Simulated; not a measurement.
# Structure of AgO

AgO in the orthorhombic space group Pmma, a = 6.594 Å, b = 4.365 Å and c = 3.454 Å. The picture shows the structure after relaxing cell and atoms with PBEsol.

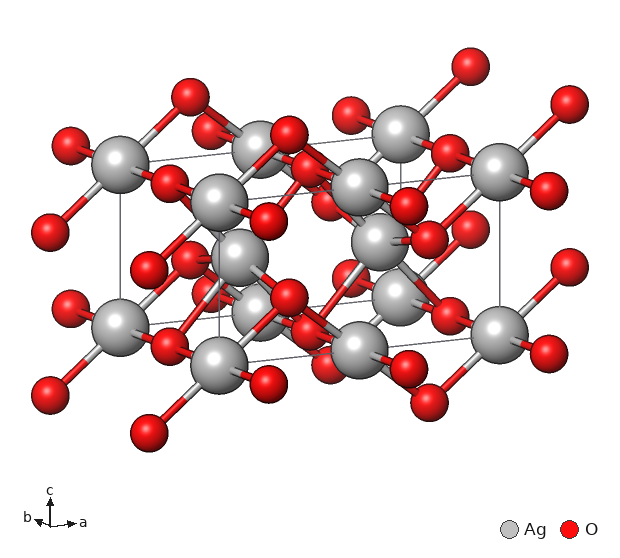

Atoms beyond the cell are drawn where they complete the neighbours of those inside.

Of the 4 Ag atoms in the cell, 2 have four O neighbours, 2.08–2.18 Å away, in a flat square. The other 2 have six O neighbours, two at 2.23 Å and four at 2.39 Å, at the corners of a distorted octahedron. The bonds link all atoms into one three-dimensional net.

The conventional cell holds 4 formula units in 99.4 Å³, which makes a density of 8.28 g/cm³.

The run (cell relaxation, PBEsol, AgO, 8 atoms, k-mesh 6×8×10, cutoff 420 eV) took 92 s on 4 threads of Arm Neoverse V1, shared host.
